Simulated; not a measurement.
# Al2Ru: scans of the energy surface, part 3 of 3

Aim: for Al2Ru, disturb the structure and relax it again.

DFT r2SCAN, scalar-relativistic, plane waves, PAW. Earlier steps stand in the parts before.

### Step 7. Single point of the disturbed structure

Input file input.yaml:

```yaml
crystal:
  lattice:
    - [0.0, 3.9895070001, 4.3914546631]
    - [2.3533615954, 0.0, 4.3914546631]
    - [2.3533615954, 3.9895070001, 0.0]
  atoms:
    - { symbol: Al, position: [0.0809843505, 0.4130811135, 0.0783374433] }
    - { symbol: Al, position: [0.4228924375, 0.0711730265, 0.4202455303] }
    - { symbol: Al, position: [0.1728924375, 0.8211730265, 0.1702455303] }
    - { symbol: Al, position: [0.8309843505, 0.1630811135, 0.8283374433] }
    - { symbol: Ru, position: [0.7461232121, 0.76574586, 0.7514170263] }
    - { symbol: Ru, position: [0.4961232121, 0.51574586, 0.5014170263] }
basis:
  ecutwfc: 500
kpoints:
  mp_grid: { grid: [10, 10, 10] }
hamiltonian:
  xc: r2scan
scf:
  occupations: { method: gaussian, width: 0.03 }
output:
  forces: true
  stress: true
  eigenvalues: true
```

On the command line:

```bash
dft run input.yaml --threads 2 --pin off --max-ram 5120MiB --backend cpu --events-out ev --progress --plain --runs-dir out
```

Log, cut to the lines that bear on the results:

```text
Warning: RAYON_NUM_THREADS=2 ignored (pool sized by the plan → 2); use --threads N
[...]
Pseudopotentials: kind: paw
Pseudopotential: Al, paw, valence charge 3, recommended cutoff 500 eV (meta_gga), Al.paw
Pseudopotential: Ru, paw, valence charge 16, recommended cutoff 500 eV (meta_gga), Ru.paw
Functional definition: r2SCAN
[...]
Crystal: 6 atoms, lattice volume = 82.461 Å³
[...]
  atom   3  Al     0.03162823    -0.03718644     0.26171126
  atom   4  Al     0.42796472    -0.03273864     0.61288345
  atom   5  Ru    -0.46007991     0.08214987    -0.87739158
  atom   6  Ru    -0.47979094     0.14601520    -0.88787154
[...]
--- Stress (GPa, compression-positive) ---
        0.612917      -0.037644       0.377909
       -0.037644       0.198481       0.017719
        0.377909       0.017719       1.050915
  P = ⅓ Tr σ = 0.6208 GPa (6.208 kbar)
--- Band table (eV; the first three rows and the last of 504) ---
[... band rows left out ...]
[...]
```

Run time: 57 s. Hardware: 2 threads of Intel Xeon 6975P-C (Granite Rapids), shared host; peak memory 1.5 GiB.

### Step 8. Relaxation of the disturbed structure

Changes to input.yaml since step 7:

```diff
@@ -24 +24,6 @@
   eigenvalues: true
+relax:
+  adjacent_minimum: "off"
+  f_tol: 0.01
+  max_steps: 80
+  cell: { stress_tol: 0.1 }
```

On the command line:

```bash
dft run input.yaml --threads 2 --pin off --max-ram 5120MiB --backend cpu --events-out ev --progress --plain --runs-dir out
```

Log:

```text
Warning: RAYON_NUM_THREADS=2 ignored (pool sized by the plan → 2); use --threads N
Engine: dft, x86_64-unknown-linux-gnu
Pseudopotentials: kind: paw
Pseudopotential: Al, paw, valence charge 3, recommended cutoff 500 eV (meta_gga), Al.paw
Pseudopotential: Ru, paw, valence charge 16, recommended cutoff 500 eV (meta_gga), Ru.paw
Functional definition: r2SCAN
  parameter k0 = 0.174
  parameter k1 = 0.065
  parameter a1 = 4.9479
  exchange = r2scan_x(k0 = k0, k1 = k1, a1 = a1)
  correlation = r2scan_c
Crystal: 6 atoms, lattice volume = 82.461 Å³
Basis set: ecut = 500 eV, 2075 PW (Γ), exchange–correlation on 180×160×144 points (64 copies of the dense FFT grid, shifted against one another)
Bands: 28, of which v1, the nominal top of the filled ones, is band 22 counted from 1 (21 counted from 0)
Symmetry: 1 space group operations
Space group: P1 (ITA 1), of the structure as read, at distance tolerance 4.4e-5 Å
k-points: 504 of 1000 (time reversal used)
Non-local potential: Al, projectors of the file, l = 0: 2, l = 1: 2, l = 2: 1
Non-local potential: Ru, projectors of the file, l = 0: 3, l = 1: 2, l = 2: 2, l = 3: 1
PAW form: soft (Blöchl's): semilocal exchange-correlation on the pseudo side does not see the compensation charge
PAW frozen core: Al, regenerated for the run's functional (the file was generated under x = pbe(κ = 0.804, μ = 0.2195149727645171), c = pbe(β = 0.06672455060314922))
PAW frozen core: Ru, regenerated for the run's functional (the file was generated under x = pbe(κ = 0.804, μ = 0.2195149727645171), c = pbe(β = 0.06672455060314922))
PAW one-centre angular grid: Al, 302 points (default); XC on 160 Gauss nodes
PAW one-centre angular grid: Ru, 590 points (default); XC on 160 Gauss nodes
Initial density: superposition of atomic densities (neutral atoms: chi_scale 0, normalization atom), corrected by the library's trained network
Initial wavefunctions: pseudopotential atomic-orbital guess
Functional: x = r2scan, c = r2scan; τ floored in thin density (d = 2e-4 eV/Å³)
SCF iter   1: F=—  HF=-13947.519152 eV  |F-HF|=—  |Δ(HF+E_count)|=         —  Δρ=6.41e-3  dr2=2.75e-2  dr2_τ=5.28e-2  ethr=1.77e-3  ⟨swp⟩=7.3  Hψ=69198  notcnv=0
preconditioner: auto → none  [insulator: Δε(μ)=0.144 eV  Ē_g=6.942 eV  σ=0.030 eV  W_gap=1.00  n_scr=16 (ndim 8)  ℏωp=21.6 eV  f_vac=0.000  D(μ)=0.00/eV (n_scr^D=0)  ε∞_Penn≈10.7]
SCF iter   2: F=—  HF=-13947.571799 eV  |F-HF|=—  |Δ(HF+E_count)|=   5.26e-2  Δρ=4.62e-3  dr2=1.69e-2  dr2_τ=1.27e-3  ethr=6.25e-5  ⟨swp⟩=2.0  Hψ=27527  notcnv=0  defer=701
SCF iter   3: F=—  HF=-13947.575709 eV  |F-HF|=—  |Δ(HF+E_count)|=   3.91e-3  Δρ=5.04e-3  dr2=3.67e-2  dr2_τ=3.01e-3  ethr=3.85e-5  ⟨swp⟩=2.0  Hψ=25628  notcnv=0  defer=701
SCF iter   4: F=—  HF=-13947.569731 eV  |F-HF|=—  |Δ(HF+E_count)|=   5.98e-3  Δρ=5.35e-4  dr2=1.64e-4  dr2_τ=9.50e-6  ethr=3.85e-5  ⟨swp⟩=2.0  Hψ=21618  notcnv=0  defer=701
SCF iter   5: F=—  HF=-13947.569743 eV  |F-HF|=—  |Δ(HF+E_count)|=   1.19e-5  Δρ=2.35e-4  dr2=3.16e-5  dr2_τ=2.49e-6  ethr=3.73e-7  ⟨swp⟩=2.7  Hψ=24583  notcnv=0  defer=701
SCF iter   6: F=—  HF=-13947.569774 eV  |F-HF|=—  |Δ(HF+E_count)|=   3.06e-5  Δρ=3.46e-4  dr2=2.00e-4  dr2_τ=1.23e-5  ethr=7.18e-8  ⟨swp⟩=2.0  Hψ=20926  notcnv=0  defer=701  recentre
SCF iter   7: F=—  HF=-13947.569756 eV  |F-HF|=—  |Δ(HF+E_count)|=   1.78e-5  Δρ=4.12e-5  dr2=6.16e-7  dr2_τ=3.96e-8  ethr=7.18e-8  ⟨swp⟩=2.0  Hψ=18894  notcnv=0  defer=701
SCF iter   8: F=-13947.569756 eV  HF=-13947.569756 eV  |F-HF|=6.00e-9  |Δ(HF+E_count)|=   2.81e-7  Δρ=5.21e-6  dr2=2.05e-8  dr2_τ=3.14e-9  ethr=2.27e-10  ⟨swp⟩=7.5  Hψ=69786  notcnv=0
SCF 1 converged in 8 iterations: F = -13947.569756 eV  dr2 = 2.05e-8
relax step   1: F+E_penalty+E_count = -13947.56975600 eV  Δ(F+E_penalty+E_count) = +0.000e0 eV  max|allowed force component| = 8.879e-1 eV/Å  Δτ_max = 0.0000 Å  P = +0.621 GPa  Ω = 82.461 Å³  (8 SCF iters, dr2 threshold 1.00e-7 eV, accepted)
Crystal: 6 atoms, lattice volume = 82.238 Å³
Basis set: ecut = 500 eV, 2073 PW (Γ), exchange–correlation on 180×160×144 points (64 copies of the dense FFT grid, shifted against one another)
Initial density: handed on by an earlier stage of this run
Initial wavefunctions: those handed on with the density
iter 1 solved again at ethr=5.65e-5 eV; its pass at ethr=3.10e-3 eV (dr2=2.49e-2 eV) is discarded
SCF iter   1: F=—  HF=-13947.423588 eV  |F-HF|=—  |Δ(HF+E_count)|=         —  Δρ=6.63e-3  dr2=2.45e-2  dr2_τ=5.80e-1  ethr=5.65e-5  ⟨swp⟩=1.5  Hψ=70017  notcnv=0
preconditioner: auto → none  [insulator: Δε(μ)=0.202 eV  Ē_g=6.945 eV  σ=0.030 eV  W_gap=1.00  n_scr=16 (ndim 8)  ℏωp=21.7 eV  f_vac=0.000  D(μ)=0.00/eV (n_scr^D=0)  ε∞_Penn≈10.7]
SCF iter   2: F=—  HF=-13947.660532 eV  |F-HF|=—  |Δ(HF+E_count)|=   2.37e-1  Δρ=3.62e-3  dr2=9.77e-3  dr2_τ=7.86e-4  ethr=5.57e-5  ⟨swp⟩=2.1  Hψ=28294  notcnv=0
SCF iter   3: F=—  HF=-13947.660935 eV  |F-HF|=—  |Δ(HF+E_count)|=   4.03e-4  Δρ=3.08e-3  dr2=8.88e-3  dr2_τ=9.09e-4  ethr=2.22e-5  ⟨swp⟩=2.1  Hψ=23840  notcnv=0
SCF iter   4: F=—  HF=-13947.659811 eV  |F-HF|=—  |Δ(HF+E_count)|=   1.12e-3  Δρ=1.25e-3  dr2=3.84e-4  dr2_τ=1.10e-4  ethr=2.02e-5  ⟨swp⟩=2.1  Hψ=19191  notcnv=0
SCF iter   5: F=—  HF=-13947.660084 eV  |F-HF|=—  |Δ(HF+E_count)|=   2.73e-4  Δρ=7.85e-4  dr2=9.12e-4  dr2_τ=5.80e-5  ethr=8.74e-7  ⟨swp⟩=2.2  Hψ=21222  notcnv=0
SCF iter   6: F=—  HF=-13947.660043 eV  |F-HF|=—  |Δ(HF+E_count)|=   4.07e-5  Δρ=4.54e-4  dr2=3.35e-4  dr2_τ=3.28e-5  ethr=8.74e-7  ⟨swp⟩=2.0  Hψ=19155  notcnv=0
SCF iter   7: F=—  HF=-13947.660019 eV  |F-HF|=—  |Δ(HF+E_count)|=   2.43e-5  Δρ=2.31e-4  dr2=8.43e-5  dr2_τ=4.35e-7  ethr=7.62e-7  ⟨swp⟩=1.0  Hψ=14112  notcnv=0
SCF iter   8: F=—  HF=-13947.660012 eV  |F-HF|=—  |Δ(HF+E_count)|=   6.50e-6  Δρ=6.25e-5  dr2=6.15e-6  dr2_τ=4.43e-8  ethr=1.92e-7  ⟨swp⟩=1.0  Hψ=14129  notcnv=0
SCF iter   9: F=-13947.660012 eV  HF=-13947.660012 eV  |F-HF|=2.84e-8  |Δ(HF+E_count)|=   3.14e-7  Δρ=6.65e-6  dr2=4.51e-8  dr2_τ=1.29e-9  ethr=1.36e-9  ⟨swp⟩=3.1  Hψ=53095  notcnv=0
SCF 2 converged in 9 iterations: F = -13947.660012 eV  dr2 = 4.51e-8
relax step   2: F+E_penalty+E_count = -13947.66001202 eV  Δ(F+E_penalty+E_count) = -9.026e-2 eV  max|allowed force component| = 2.108e-1 eV/Å  Δτ_max = 0.0477 Å  P = +0.597 GPa  Ω = 82.238 Å³  energy of the carried Pulay correction = +6.538e-5 eV  (9 SCF iters, dr2 threshold 6.00e-7 eV, accepted)
Crystal: 6 atoms, lattice volume = 82.493 Å³
Basis set: ecut = 500 eV, 2079 PW (Γ), exchange–correlation on 180×160×144 points (64 copies of the dense FFT grid, shifted against one another)
iter 1 solved again at ethr=9.69e-6 eV; its pass at ethr=3.10e-3 eV (dr2=4.26e-3 eV) is discarded
SCF iter   1: F=—  HF=-13947.617295 eV  |F-HF|=—  |Δ(HF+E_count)|=         —  Δρ=2.83e-3  dr2=4.15e-3  dr2_τ=1.08e-1  ethr=9.69e-6  ⟨swp⟩=2.0  Hψ=73896  notcnv=0
preconditioner: auto → none  [insulator: Δε(μ)=0.177 eV  Ē_g=6.926 eV  σ=0.030 eV  W_gap=1.00  n_scr=16 (ndim 8)  ℏωp=21.6 eV  f_vac=0.000  D(μ)=0.00/eV (n_scr^D=0)  ε∞_Penn≈10.8]
SCF iter   2: F=—  HF=-13947.668076 eV  |F-HF|=—  |Δ(HF+E_count)|=   5.08e-2  Δρ=1.33e-3  dr2=6.27e-4  dr2_τ=6.08e-5  ethr=9.44e-6  ⟨swp⟩=2.0  Hψ=28227  notcnv=0
SCF iter   3: F=—  HF=-13947.668130 eV  |F-HF|=—  |Δ(HF+E_count)|=   5.41e-5  Δρ=6.87e-4  dr2=1.53e-4  dr2_τ=3.23e-5  ethr=1.43e-6  ⟨swp⟩=2.9  Hψ=24602  notcnv=0
SCF iter   4: F=—  HF=-13947.668338 eV  |F-HF|=—  |Δ(HF+E_count)|=   2.08e-4  Δρ=9.73e-4  dr2=1.59e-3  dr2_τ=9.07e-5  ethr=3.49e-7  ⟨swp⟩=2.0  Hψ=24208  notcnv=0  recentre
SCF iter   5: F=—  HF=-13947.668190 eV  |F-HF|=—  |Δ(HF+E_count)|=   1.48e-4  Δρ=3.19e-4  dr2=1.50e-4  dr2_τ=9.90e-6  ethr=3.49e-7  ⟨swp⟩=2.4  Hψ=24927  notcnv=0
SCF iter   6: F=—  HF=-13947.668179 eV  |F-HF|=—  |Δ(HF+E_count)|=   1.12e-5  Δρ=8.93e-5  dr2=8.79e-6  dr2_τ=1.22e-6  ethr=3.41e-7  ⟨swp⟩=1.6  Hψ=14942  notcnv=0
SCF iter   7: F=-13947.668178 eV  HF=-13947.668178 eV  |F-HF|=7.98e-8  |Δ(HF+E_count)|=   1.03e-6  Δρ=2.66e-5  dr2=2.08e-7  dr2_τ=2.60e-8  ethr=1.36e-9  ⟨swp⟩=3.1  Hψ=57185  notcnv=0
SCF 3 converged in 7 iterations: F = -13947.668178 eV  dr2 = 2.08e-7
relax step   3: F+E_penalty+E_count = -13947.66817766 eV  Δ(F+E_penalty+E_count) = -8.166e-3 eV  max|allowed force component| = 1.277e-2 eV/Å  Δτ_max = 0.0204 Å  P = -0.094 GPa  Ω = 82.493 Å³  energy of the carried Pulay correction = -9.385e-6 eV  (7 SCF iters, dr2 threshold 6.00e-7 eV, accepted)
Crystal: 6 atoms, lattice volume = 82.458 Å³
iter 1 solved again at ethr=3.55e-8 eV; its pass at ethr=3.10e-3 eV (dr2=1.56e-5 eV) is discarded
SCF iter   1: F=—  HF=-13947.668175 eV  |F-HF|=—  |Δ(HF+E_count)|=         —  Δρ=1.57e-4  dr2=1.83e-5  dr2_τ=1.50e-4  ethr=3.55e-8  ⟨swp⟩=2.9  Hψ=74732  notcnv=0
preconditioner: auto → none  [insulator: Δε(μ)=0.173 eV  Ē_g=6.932 eV  σ=0.030 eV  W_gap=1.00  n_scr=16 (ndim 8)  ℏωp=21.6 eV  f_vac=0.000  D(μ)=0.00/eV (n_scr^D=0)  ε∞_Penn≈10.7]
SCF iter   2: F=—  HF=-13947.668268 eV  |F-HF|=—  |Δ(HF+E_count)|=   9.38e-5  Δρ=7.16e-5  dr2=2.42e-6  dr2_τ=4.37e-7  ethr=3.55e-8  ⟨swp⟩=2.0  Hψ=25199  notcnv=0
SCF iter   3: F=—  HF=-13947.668269 eV  |F-HF|=—  |Δ(HF+E_count)|=   7.03e-7  Δρ=5.07e-5  dr2=2.78e-6  dr2_τ=2.13e-7  ethr=5.51e-9  ⟨swp⟩=2.0  Hψ=19463  notcnv=0
SCF iter   4: F=—  HF=-13947.668270 eV  |F-HF|=—  |Δ(HF+E_count)|=   6.42e-7  Δρ=7.15e-5  dr2=8.32e-6  dr2_τ=5.33e-7  ethr=5.51e-9  ⟨swp⟩=2.2  Hψ=21223  notcnv=0  recentre
SCF iter   5: F=—  HF=-13947.668269 eV  |F-HF|=—  |Δ(HF+E_count)|=   6.88e-7  Δρ=2.76e-5  dr2=1.19e-6  dr2_τ=1.03e-7  ethr=5.51e-9  ⟨swp⟩=2.0  Hψ=19092  notcnv=0
SCF iter   6: F=-13947.668269 eV  HF=-13947.668269 eV  |F-HF|=5.46e-10  |Δ(HF+E_count)|=   1.21e-7  Δρ=4.34e-6  dr2=9.92e-9  dr2_τ=1.05e-9  ethr=3.58e-10  ⟨swp⟩=3.0  Hψ=52862  notcnv=0
SCF 4 converged in 6 iterations: F = -13947.668269 eV  dr2 = 9.92e-9
relax step   4: F+E_penalty+E_count = -13947.66826889 eV  Δ(F+E_penalty+E_count) = -9.123e-5 eV  max|allowed force component| = 3.408e-3 eV/Å  Δτ_max = 0.0024 Å  P = -0.001 GPa  Ω = 82.458 Å³  energy of the carried Pulay correction = +6.231e-7 eV  (6 SCF iters, dr2 threshold 1.57e-7 eV, accepted)
Initial wavefunctions: pseudopotential atomic-orbital guess (no wavefunctions were taken with the density)
iter 1 solved again at ethr=1.59e-7 eV; its pass at ethr=3.10e-3 eV (dr2=6.97e-5 eV) is discarded
SCF iter   1: F=—  HF=-13947.668270 eV  |F-HF|=—  |Δ(HF+E_count)|=         —  Δρ=4.38e-6  dr2=1.01e-8  dr2_τ=1.18e-9  ethr=1.59e-7  ⟨swp⟩=3.0  Hψ=103758  notcnv=0
eigensolver tolerance schedule: the retry pair's looser diagonalisation over-reported the residual by 6929.53 of it (diagonalisation noise at 0.55 of the residual, at the tolerance the schedule requests for it); recorded, not acted on — ethr = c·dr2/N_el stays at c = 1.0e-1
SCF iter   2: F=—  HF=-13947.668269 eV  |F-HF|=—  |Δ(HF+E_count)|=   4.03e-7  Δρ=3.12e-6  dr2=1.03e-8  dr2_τ=8.71e-10  ethr=2.29e-11  ⟨swp⟩=2.7  Hψ=27201  notcnv=0
SCF iter   3: F=—  HF=-13947.668269 eV  |F-HF|=—  |Δ(HF+E_count)|=   4.14e-9  Δρ=5.29e-6  dr2=4.57e-8  dr2_τ=2.99e-9  ethr=2.29e-11  ⟨swp⟩=2.1  Hψ=20593  notcnv=0  recentre
SCF iter   4: F=—  HF=-13947.668269 eV  |F-HF|=—  |Δ(HF+E_count)|=   4.07e-9  Δρ=1.21e-6  dr2=1.44e-9  dr2_τ=1.68e-10  ethr=2.29e-11  ⟨swp⟩=2.0  Hψ=19088  notcnv=0
SCF iter   5: F=-13947.668269 eV  HF=-13947.668269 eV  |F-HF|=1.82e-11  |Δ(HF+E_count)|=  3.64e-12  Δρ=5.50e-7  dr2=1.22e-10  dr2_τ=1.87e-11  ethr=1.00e-12  ⟨swp⟩=3.0  Hψ=53703  notcnv=0
SCF 5 converged in 5 iterations: F = -13947.668269 eV  dr2 = 1.22e-10
relax step   5: F+E_penalty+E_count = -13947.66826915 eV  Δ(F+E_penalty+E_count) = -2.618e-7 eV  max|allowed force component| = 3.395e-3 eV/Å  Δτ_max = 0.0000 Å  P = -0.002 GPa  Ω = 82.458 Å³  stress off target by 3.71e-2 GPa  SCF on the basis re-selected at this cell (its energy is not comparable with the rows above)  (5 SCF iters)
basis re-selected at this cell: Δ(F+E_penalty+E_count) = -2.618e-7 eV, ΔP = -0.000 GPa vs the last step (what re-selecting the basis moved, of the pressure what is left beyond the Pulay correction that the steps carried, after the strain that the cell walked since its last selection, with what the two solves' SCF thresholds leave and, on support functions, any second-order correction that the steps lacked; it is no measure of the basis error at this ecutwfc). This SCF's stress stands 3.71e-2 GPa from its target on what of the cell is left free (relax.cell.stress_tol is 1.00e-1 GPa) and its largest allowed force component is 3.40e-3 eV/Å (relax.f_tol is 1.00e-2 eV/Å): within both
SCF converged after 5 iterations
Free energy (F): -13947.668269 eV
Harris-Foulkes:  -13947.668269 eV  (|F-HF|=1.82e-11)
Internal energy: -13947.668269 eV  (E = F + TS)
E sigma→0 (E₀):  -13947.668269 eV
Entropy (-TS):   -0.000000 eV (-0.000 meV/atom)
Fermi energy:    14.194264 eV
--- Per-component energies (eV) ---
  E_band       = -321.139345
  E_kinetic    = 1133.858405
  E_local      = -4202.988566  (includes V_loc(G=0)·N_el)
  E_nonlocal   = 725.807387
  E_hartree    = 1559.487934
  E_xc         = -521.094370
  E_vxc        = -667.464357  (∫ρ·V_xc dr)
  E_paw        = -8852.370552  (= ΣΔE_a)
  E_vpaw       = -472.968565  (= ΣTr[D̂ρ^β])
  E_aug_tail   = 0.000178  (compensation charges beyond the density's cutoff)
  E_vtau       = 43.639858  (kinetic-family band-sum trace: ∫τ·v_τ [+ j·A + Jᵃ·Aᵃ] dr)
  E_ewald      = -3789.506342
  E_core_change = -0.862343  (= ΣΔE_core)
  E_smearing   = -0.000000  (= −TS)
  E_closure    = 0.000000  (closes the sum)
  Σ components = -13947.668269   (vs F -13947.668269, Δ=0.00e0)
--- Forces (eV/Å), atoms counted from 1 ---
  atom   1  Al     0.00055471     0.00279808     0.00091368
  atom   2  Al     0.00017250    -0.00339508     0.00016318
  atom   3  Al    -0.00022561    -0.00289432    -0.00044863
  atom   4  Al     0.00038288     0.00330411    -0.00009373
  atom   5  Ru     0.00005516     0.00041700     0.00014859
  atom   6  Ru    -0.00093743    -0.00022994    -0.00068126
  max |Σ_I F_I| component: 2.21e-6 eV/Å
--- Stress (GPa, compression-positive) ---
        0.037084       0.001592      -0.000986
        0.001592      -0.021703      -0.000436
       -0.000986      -0.000436      -0.020322
  P = ⅓ Tr σ = -0.0016 GPa (-0.016 kbar)
--- Band table (eV; the first three rows and the last of 504) ---
  k-point 0: bands = ["-60.6288", "-60.6146", "-29.9943", "-29.9111", "-29.9007", "-29.8468", "-29.8377", "-29.8348", "2.4658", "7.5877", "9.1733", "9.1824", "9.7261", "10.3602", "10.5020", "10.6026", "10.6763", "10.9822", "12.0016", "12.7582", "12.8828", "14.1093", "15.9578", "16.4760", "16.6265", "16.8298", "17.0217", "17.7636"]
  k-point 1: bands = ["-60.6286", "-60.6149", "-29.9932", "-29.9151", "-29.8979", "-29.8481", "-29.8370", "-29.8348", "2.5909", "7.5891", "8.7607", "9.2692", "9.4729", "10.4915", "10.5924", "10.7253", "10.8575", "11.0589", "11.9117", "12.6956", "12.8559", "13.5795", "15.8143", "16.0401", "16.5430", "16.7792", "17.0229", "18.0855"]
  k-point 2: bands = ["-60.6278", "-60.6156", "-29.9903", "-29.9224", "-29.8942", "-29.8503", "-29.8367", "-29.8337", "2.9608", "7.5394", "8.1539", "9.0145", "9.4785", "10.3878", "10.5152", "10.8766", "11.0774", "11.5821", "11.8307", "12.4415", "12.6745", "12.8985", "15.1128", "15.8708", "16.4474", "16.5609", "17.5592", "18.3686"]
  k-point 503: bands = ["-60.6252", "-60.6181", "-29.9804", "-29.9384", "-29.8916", "-29.8525", "-29.8371", "-29.8313", "5.1015", "5.5247", "7.2741", "9.3390", "9.4746", "9.8706", "10.1154", "10.7173", "11.0056", "11.4547", "11.8411", "11.8957", "12.9232", "13.1507", "14.5190", "14.9072", "16.1492", "17.6398", "18.5919", "20.2238"]
--- Relaxed structure (4 steps of the walk, 4 accepted, 1 SCFs on fresh bases) ---
  F+E_penalty+E_count = -13947.66826915 eV   max|allowed force component| = 3.395e-3 eV/Å   (the final SCF, on the basis selected at the relaxed cell)
  cell:  # Å, volume = 82.4584 Å³
    - [2.303794883746774e-5, 3.9898042903425157, 4.391681314701875]
    - [2.3530241222430637, -4.221793210036622e-5, 4.391732014384954]
    - [2.352949228635089, 3.9898159192527856, 1.7814154319269083e-6]
  atoms:
    - { symbol: Al, position: [0.07900832698626048, 0.4209590023292701, 0.07901277120079603] }
    - { symbol: Al, position: [0.42102961271657247, 0.07899087160910728, 0.4209873494548047] }
    - { symbol: Al, position: [0.17098689341513962, 0.8289963455044196, 0.17099407668554356] }
    - { symbol: Al, position: [0.8290112474142262, 0.17101039513291671, 0.8289737506949664] }
    - { symbol: Ru, position: [0.7499878982541381, 0.7500124579635392, 0.7500082215995493] }
    - { symbol: Ru, position: [0.4999760214136629, 0.5000309274607471, 0.5000238301643408] }
```

Run time: 5 min. Hardware: 2 threads of Intel Xeon 6975P-C (Granite Rapids), shared host; peak memory 1.6 GiB.

Relaxation path:

| step | energy from step 1 (eV/cell) | largest force component (eV/Å) | pressure (GPa) | volume (Å³) |
| --- | --- | --- | --- | --- |
| 1 | 0.0000 | 0.8879 | 0.62 | 82.46 |
| 2 | -0.0903 | 0.2108 | 0.60 | 82.24 |
| 3 | -0.0984 | 0.0128 | -0.09 | 82.49 |
| 4 | -0.0985 | 0.0034 | 0.00 | 82.46 |
| 5 | -0.0985 | 0.0034 | 0.00 | 82.46 |

Step 1 is the start. Step 5 repeats the geometry before it on a plane-wave basis chosen anew for that cell, so its energy need not be comparable with the rows above.

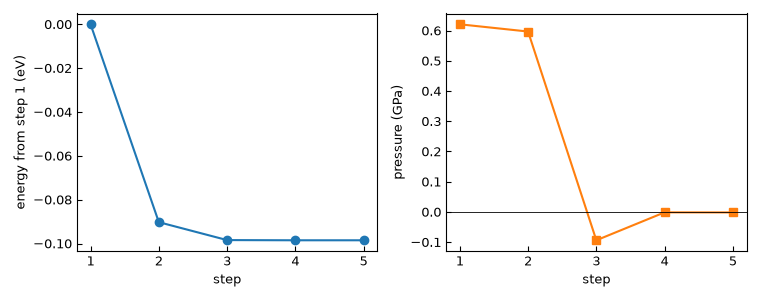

Energy and pressure along the relaxation.

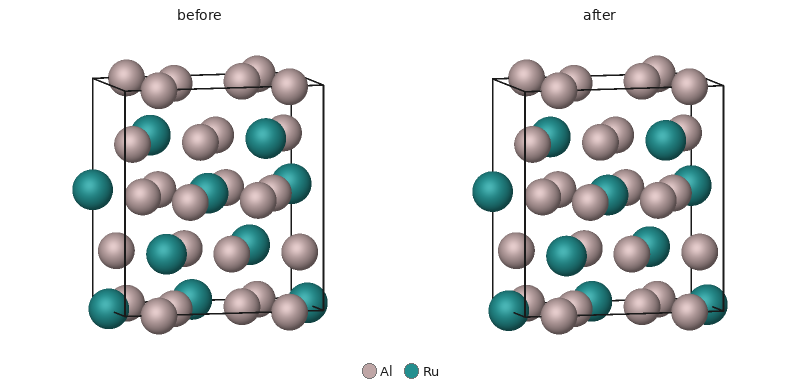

Before and after, at one scale. The change is too small to see at this scale.

|  | before | after | change |
| --- | --- | --- | --- |
| a (Å) | 5.933 | 5.933 | 0.0 % |
| b (Å) | 4.982 | 4.982 | 0.0 % |
| c (Å) | 4.632 | 4.632 | 0.0 % |
| volume (Å³/atom) | 13.74 | 13.74 | 0.0 % |
| shortest distance (Å) | 2.472 | 2.570 | +4.0 % |
| space group (0.01 Å) | P1 | Fddd | changed |

### Step 9. Results

This closing draws on all 3 parts. Changes of volume or cell count from the first structure of part 1.

| quantity | value |
| --- | --- |
| cost of the disturbance (symmetry broken, then relaxed, step 3) | 220.8 meV/atom |
| end of the relaxation, from the reference (symmetry broken, then relaxed, step 3) | -0.0 meV/atom |
| final space group (symmetry broken, then relaxed, step 3) | Fddd (tolerance 0.05 Å; reference Fddd) |
| volume change (symmetry broken, then relaxed, step 3) | +0.00 % |
| cost of the disturbance (test of stability by relaxation, step 6) | 16.4 meV/atom |
| end of the relaxation, from the reference (test of stability by relaxation, step 6) | +0.0 meV/atom |
| final space group (test of stability by relaxation, step 6) | Fddd (tolerance 0.05 Å; reference Fddd) |
| volume change (test of stability by relaxation, step 6) | -0.00 % |

Symmetry broken, then relaxed, step 3: the relaxation returns to the undisturbed structure, within 1.5 meV/atom: a sign of a true local minimum against this disturbance. Test of stability by relaxation, step 6: it comes back to the reference (within 1.5 meV/atom), so the structure resists this disturbance.
